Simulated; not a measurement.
# Which axis? Three views of Ge₃N₄

Ge₃N₄ (space group P6₃/m, No. 176); a = 8.056 Å and c = 3.085 Å. The picture shows the structure after relaxing cell and atoms with PBEsol.

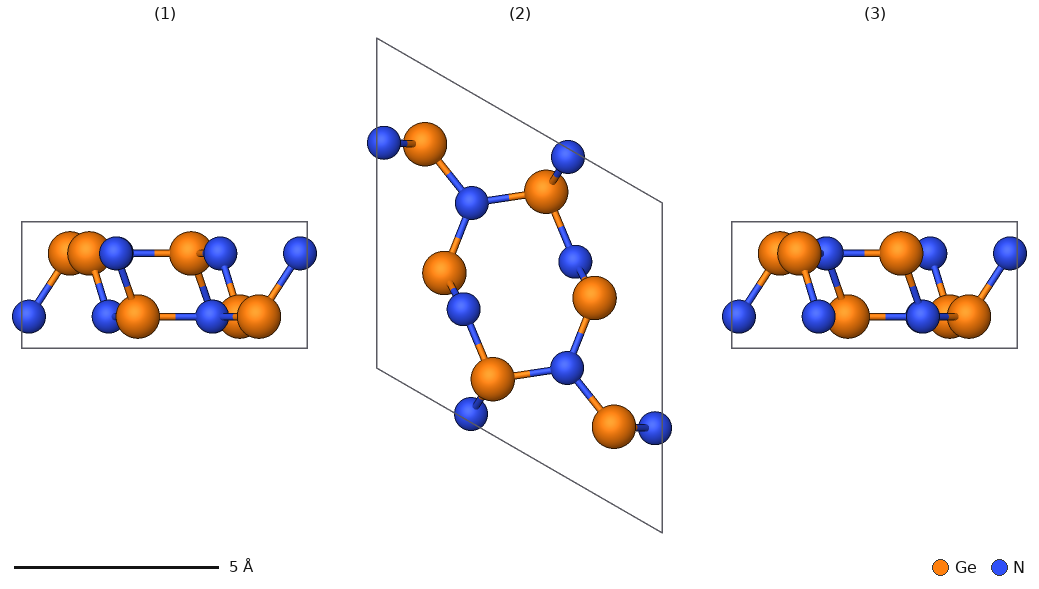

## Exercises

1. Which panel looks down c?

## Answers

1. Panel (2). Down c the outline of a hexagonal cell is a rhombus with angles of 60° and 120°, 8.06 Å on a side. The other two show rectangles of 6.98 by 3.08 Å, since a and b make an angle of 120° and so one of them is seen foreshortened.

The run says nothing on whether this crystal structure is the stable one.

Cost of the run (cell relaxation, PBEsol, Ge3N4, 14 atoms, k-mesh 4×4×9, cutoff 420 eV): 16 s of wall time on 4 threads of Arm Neoverse V2, shared host.
